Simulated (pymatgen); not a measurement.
# ZnIn₂O₄ in two crystal structures

ZnIn₂O₄ is shown here in two structures: cubic Fd3̄m with a = 9.055 Å, and orthorhombic Pnma with a = 10.545 Å, b = 3.336 Å and c = 10.700 Å; both cells were computed by DFT. Both patterns are computed, not measured: kinematic X-ray intensities for Ag Kα radiation (0.5609 Å) from 0° to 16°, with B factors of 0.5 to 1.0 Å² and neutral spherical atoms. Lines under 2 % of the strongest are left out.

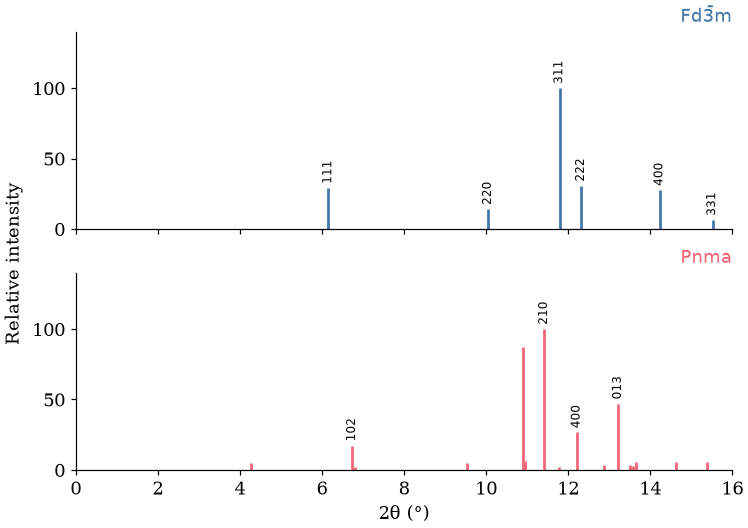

A line at 10.89° (87 %) points to Pnma: Fd3̄m has none within 0.6° of it. The Fd3̄m form takes 13.3 Å³ an atom, the Pnma form 13.4 Å³. The simulation doesn't tell which of the two is stable.

Wall times of the underlying runs (pymatgen, X-ray powder pattern, ZnIn2O4): 2 runs, 1.4 s each, on 1 thread of Intel Xeon 6975P-C (Granite Rapids), shared host.
